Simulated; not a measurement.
# MnAs: which magnetic order is lowest

Does MnAs prefer parallel or opposed moments?

Main program and level: unnamed code; PBEsol; plane-wave spin-polarised DFT, collinear, default PAW files, self-consistent single point.

**What experiment says.**

For MnAs, hexagonal NiAs-type (stoichiometric single crystal from earlier work, 0 K), “Tunable Second-Order Structural Transition in As-Deficient MnAs” (2024, arxiv:2408.07781) quotes earlier work: moment (saturation moment per Mn at 0 K, earlier single crystal) 3.4 ± 0.03 μB [literature value quoted from ref. [15]; 0 K value is necessarily extrapolated].

Report form: the programs' logs are mostly left out.

The database entry behind the starting cell differs from later determinations by our own check (0.1 to 0.3 % short, probably kX units), so it need not match the best structure at ambient conditions.

**1. Set-up**

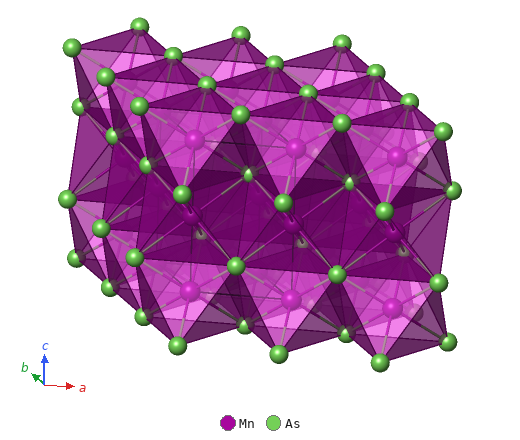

The starting structure, seen slightly off an axis (manganese purple, arsenic green). 2×2×1 cells are drawn. Some periodic images of atoms are drawn too.

**2. Order 1, typed as ferro ++**

A self-consistent run from these starting moments shows which magnetic state they lead to.

All moments start parallel, the simplest order.

Contents of input.yaml:

```yaml
crystal:
  lattice:
    - [3.71, 0.0, 0.0]
    - [-1.855, 3.212954248, 0.0]
    - [0.0, 0.0, 5.691]
  atoms:
    - { symbol: Mn, position: [0.0, 0.0, 0.0], spin: 3.5 }
    - { symbol: Mn, position: [0.0, 0.0, 0.5], spin: 3.5 }
    - { symbol: As, position: [0.3333333333, 0.6666666667, 0.25] }
    - { symbol: As, position: [0.6666666667, 0.3333333333, 0.75] }
magnetization:
  spin_polarized: true
kpoints:
  mp_grid: { grid: [12, 12, 8] }
hamiltonian:
  xc: pbesol
scf:
  occupations: { method: fermi_dirac, width: 0.1 }
  lower_state_search: "off"
checkpoint:
  write: ground.run
  compress: false
  write_wavefunctions: false
  write_every: 100000
```

The run is started by

```sh
> dft run input.yaml --threads 2 --pin off --max-ram 5120MiB --backend cpu --events-out ev --progress --plain --runs-dir out
```

Run time: 12 s. Hardware: 2 threads of Arm Neoverse V2, shared host; peak memory 0.58 GiB.

Site moment by atom:

```csv
atom,site moment (μB)
Mn1,3.10
Mn2,3.10
As3,-0.12
As4,-0.12
```

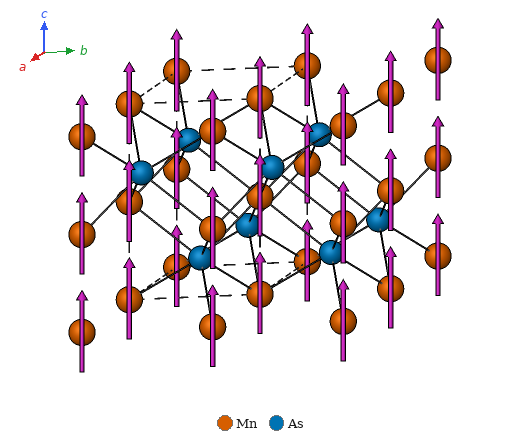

Site moment as arrows, the longest 3.10 μB. Up and down stand for the sign. Arrows give size and sign along the axis of quantisation, drawn up and down the page. Bonds to atoms that aren't drawn are left out. 2×2×1 cells are drawn. Some periodic images of atoms are drawn too.

The run ends ferromagnetic, with moments up to 3.10 μB.

**3. Start 2: antiferro +−**

Opposed moments come next; the k mesh has the same density, so that energies compare.

Edit input.yaml of step 2 so:

```diff
@@ -7,3 +7,3 @@
     - { symbol: Mn, position: [0.0, 0.0, 0.0], spin: 3.5 }
-    - { symbol: Mn, position: [0.0, 0.0, 0.5], spin: 3.5 }
+    - { symbol: Mn, position: [0.0, 0.0, 0.5], spin: -3.5 }
     - { symbol: As, position: [0.3333333333, 0.6666666667, 0.25] }
```

Wall time 21 s (2 threads); peak memory 0.71 GiB.

Site moment by atom:

```csv
atom,site moment (μB)
Mn1,2.95
Mn2,-2.95
As3,0.00
As4,0.00
```

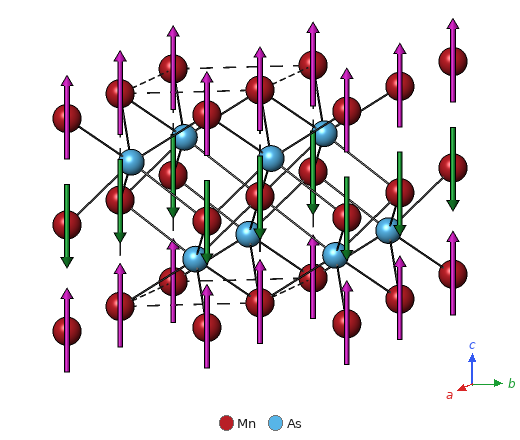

Site moment as arrows, the longest 2.95 μB. Up and down stand for the sign. Arrows give size and sign along the axis of quantisation, drawn up and down the page. The two directions have two colours. Bonds to atoms that aren't drawn are left out. 2×2×1 cells are drawn. Some periodic images of atoms are drawn too.

The run ends antiferromagnetic, with moments up to 2.95 μB, 30.5 meV an atom above the first run in free energy.

**4. Run 3 (antiferro q=(0,1/2,0) +−+−)**

Wavevectors q are in fractions of the reciprocal vectors of the first cell as typed.

This order needs a doubled cell of 8 atoms.

input.yaml, the sections that differ from step 3:

```yaml
crystal:
  lattice:
    - [3.71, 0.0, 0.0]
    - [-3.71, 6.425908496, 0.0]
    - [0.0, 0.0, 5.691]
  atoms:
    - { symbol: Mn, position: [0.0, 0.0, 0.0], spin: 3.5 }
    - { symbol: Mn, position: [0.0, 0.5, 0.0], spin: -3.5 }
    - { symbol: Mn, position: [0.0, 0.0, 0.5], spin: 3.5 }
    - { symbol: Mn, position: [0.0, 0.5, 0.5], spin: -3.5 }
    - { symbol: As, position: [0.3333333333, 0.3333333334, 0.25] }
    - { symbol: As, position: [0.3333333333, 0.8333333333, 0.25] }
    - { symbol: As, position: [0.6666666667, 0.1666666666, 0.75] }
    - { symbol: As, position: [0.6666666667, 0.6666666666, 0.75] }
kpoints:
  mp_grid: { grid: [12, 6, 8] }
# magnetization, hamiltonian, scf, checkpoint: as in step 3
```

It took 1.7 min on 2 threads; peak memory 1.7 GiB; 3.3 min of CPU time.

Site moment by atom:

```csv
atom,site moment (μB)
Mn1,2.96
Mn2,-2.96
Mn3,2.96
Mn4,-2.96
As5,0.02
As6,-0.02
As7,-0.02
As8,0.02
```

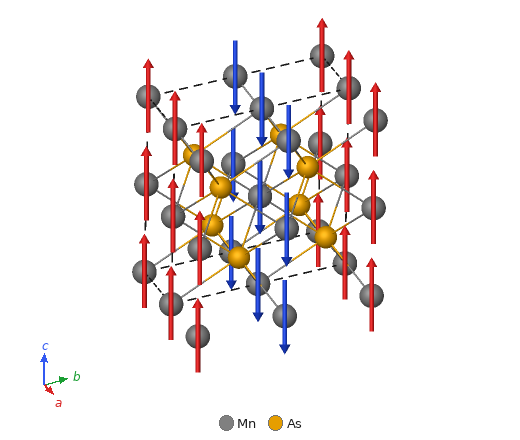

Site moment as arrows, the longest 2.96 μB. Up and down stand for the sign. Arrows give size and sign along the axis of quantisation, drawn up and down the page. The two directions have two colours. Bonds to atoms that aren't drawn are left out. 2×1×1 cells are drawn. Some periodic images of atoms are drawn too.

The run ends antiferromagnetic, with moments up to 2.96 μB, 33.3 meV an atom above the first run in free energy.

**5. Start 4: antiferro q=(0,1/2,1/2) +−+−**

The cell is doubled to 8 atoms to hold this order.

This run holds the same structure in another cell (c 5.691 → 6.793 Å, α 90.0 → 56.9°, β 90.0 → 105.8°).

input.yaml, the sections that differ from step 4:

```yaml
crystal:
  lattice:
    - [3.71, 0.0, 0.0]
    - [-3.71, 6.425908496, 0.0]
    - [-1.855, 3.212954248, 5.691]
  atoms:
    - { symbol: Mn, position: [0.0, 0.0, 0.0], spin: 3.5 }
    - { symbol: Mn, position: [0.0, 0.5, 0.0], spin: -3.5 }
    - { symbol: Mn, position: [0.0, 0.75, 0.5], spin: 3.5 }
    - { symbol: Mn, position: [0.0, 0.25, 0.5], spin: -3.5 }
    - { symbol: As, position: [0.3333333333, 0.2083333333, 0.25] }
    - { symbol: As, position: [0.3333333333, 0.7083333333, 0.25] }
    - { symbol: As, position: [0.6666666667, 0.7916666666, 0.75] }
    - { symbol: As, position: [0.6666666667, 0.2916666666, 0.75] }
kpoints:
  mp_grid: { grid: [11, 11, 11] }
# magnetization, hamiltonian, scf, checkpoint: as in step 4
```

The job ended after 2.2 min (2 threads; peak memory 2.4 GiB).

The run ends antiferromagnetic, with moments up to 3.02 μB, 45.6 meV an atom above the first run in free energy.

**6. Order 5, typed as antiferro q=(0,1/2,0) +−−+**

The cell is doubled to 8 atoms to hold this order.

input.yaml, the sections that differ from step 5:

```yaml
crystal:
  lattice:
    - [3.71, 0.0, 0.0]
    - [-3.71, 6.425908496, 0.0]
    - [0.0, 0.0, 5.691]
  atoms:
    - { symbol: Mn, position: [0.0, 0.0, 0.0], spin: 3.5 }
    - { symbol: Mn, position: [0.0, 0.5, 0.0], spin: -3.5 }
    - { symbol: Mn, position: [0.0, 0.0, 0.5], spin: -3.5 }
    - { symbol: Mn, position: [0.0, 0.5, 0.5], spin: 3.5 }
    - { symbol: As, position: [0.3333333333, 0.3333333334, 0.25] }
    - { symbol: As, position: [0.3333333333, 0.8333333333, 0.25] }
    - { symbol: As, position: [0.6666666667, 0.1666666666, 0.75] }
    - { symbol: As, position: [0.6666666667, 0.6666666666, 0.75] }
kpoints:
  mp_grid: { grid: [12, 6, 8] }
# magnetization, hamiltonian, scf, checkpoint: as in step 5
```

Wall time 38 s (2 threads); peak memory 1.6 GiB; 75 s of CPU time.

The run ends antiferromagnetic, with moments up to 3.07 μB, 48.7 meV an atom above the first run in free energy.

**7. Start 6: antiferro q=(0,0,1/2) +−+−**

The cell is doubled to 8 atoms to hold this order.

This run holds the same structure in another cell (b 7.420 → 3.710 Å, c 5.691 → 11.382 Å).

input.yaml, the sections that differ from step 6:

```yaml
crystal:
  lattice:
    - [3.71, 0.0, 0.0]
    - [-1.855, 3.212954248, 0.0]
    - [0.0, 0.0, 11.382]
  atoms:
    - { symbol: Mn, position: [0.0, 0.0, 0.0], spin: 3.5 }
    - { symbol: Mn, position: [0.0, 0.0, 0.5], spin: -3.5 }
    - { symbol: Mn, position: [0.0, 0.0, 0.25], spin: 3.5 }
    - { symbol: Mn, position: [0.0, 0.0, 0.75], spin: -3.5 }
    - { symbol: As, position: [0.3333333333, 0.6666666667, 0.125] }
    - { symbol: As, position: [0.3333333333, 0.6666666667, 0.625] }
    - { symbol: As, position: [0.6666666667, 0.3333333333, 0.375] }
    - { symbol: As, position: [0.6666666667, 0.3333333333, 0.875] }
kpoints:
  mp_grid: { grid: [12, 12, 4] }
# magnetization, hamiltonian, scf, checkpoint: as in step 6
```

It took 29 s on 2 threads; peak memory 0.9 GiB; 57 s of CPU time.

The run ends antiferromagnetic, with moments up to 3.02 μB, 7.77 meV an atom above the first run in free energy.

**8. Ranking**

Lowest of the starts tried; no proof of the ground state. Ranking, by row:

```csv
typed order,final state,order kept,energy over the lowest (meV an atom),energy (meV a magnetic atom),largest moment (μB),net moment (μB a cell),atoms
ferro ++,ferromagnetic,yes,0,0,3.097,6.174,4
"antiferro q=(0,0,1/2) +-+-",antiferromagnetic,yes,7.767,15.53,3.021,0,8
antiferro +-,antiferromagnetic,yes,30.52,61.04,2.946,0,4
"antiferro q=(0,1/2,0) +-+-",antiferromagnetic,yes,33.35,66.69,2.956,0,8
"antiferro q=(0,1/2,1/2) +-+-",antiferromagnetic,yes,45.62,91.23,3.023,0,8
"antiferro q=(0,1/2,0) +--+",antiferromagnetic,yes,48.73,97.46,3.066,0,8
```

**9. Do the couplings give these energies?**

Couplings from a run on the lowest state (constrained moments), the nearest shells, then any above a tenth of the largest J:

```csv
pair,distance (Å),mean J (meV),range within the shell (meV)
Mn–Mn,2.85,28.5,0
Mn–Mn,3.71,6.61,0
Mn–Mn,4.68,-1.62,0
Mn–Mn,5.69,-4.58,0
Mn–Mn,6.43,-0.882,0
Mn–Mn,6.79,-0.706,0
Mn–Mn,7.03,1.39,0
Mn–Mn,7.42,0.776,0
```

With E = −Σ J e·e over ordered pairs, summed pair by pair out to 11.35 Å, the orders cost (meV a magnetic atom):

```csv
typed order,self-consistent,from the couplings
ferro ++,0.0,0.0
"antiferro q=(0,0,1/2) +-+-",15.5,51.6
antiferro +-,61.0,99.9
"antiferro q=(0,1/2,0) +-+-",66.7,55.0
"antiferro q=(0,1/2,1/2) +-+-",91.2,87.3
"antiferro q=(0,1/2,0) +--+",97.5,152.4
```

**10. What came out**

```yaml
lowest_state_found: ferromagnetic (typed ferro ++)
largest_site_moment_in_that_state: 3.10 μB
net_moment_a_cell_in_that_state: 6.17 μB
next_state: antiferromagnetic, 15.5 meV a magnetic atom higher
```

**Reading.** Of the runs that finished, the ferromagnetic state from the start «ferro ++» lies lowest, with moments up to 3.10 μB, 16 meV a magnetic atom below the next, an antiferromagnetic state. The moments on Mn change by no more than 5 % between the orders, so they keep their size. The couplings rank the orders otherwise than the self-consistent runs; why was not tested.

What this leaves open: The k meshes of the cells are not all equivalent, which blurs small differences. Only free energies at a smearing of 0.1 eV are compared; with states at the Fermi level the differences shift at zero width. Only 6 distinct collinear end states were compared; further patterns, canted and longer-period orders are not in the ranking. Computed site moments are spin alone, and a bulk measurement is set against the net moment of the parallel state; measured ones hold the orbital part as well. The cell is a database entry; whether it is the phase that this substance takes at low temperature was not checked, so the results belong to this structure alone. The program's own search for lower states was off in the run that this rests on.

Computed beside measured:

| quantity | measured | PBEsol |
| --- | --- | --- |
| moment (net of the parallel state, a Mn) (μB) | 3.4 | 3.09 (-9.2 %) |

Measured values from arxiv:2408.07781 (2024).

Verdict: The moment is off by -9.2 %. No cell relaxation is part of this session.

[Logs and program files are shortened in this print: banners, set-up blocks, solver, clock and traceback lines can be left out without a mark of their own.]

[Logs are printed without paths, hosts, clocks, repeated set-up lines and the standing remarks that a program may print on its own settings, such as how far it seeks lower states.]

[Hosts, paths, dates, database ids (printed as entryN), source tags and the programs' standing remarks are cut or masked in the printed files.]

[Where a cell is said to come from a database of computed structures, the database is the Materials Project.]
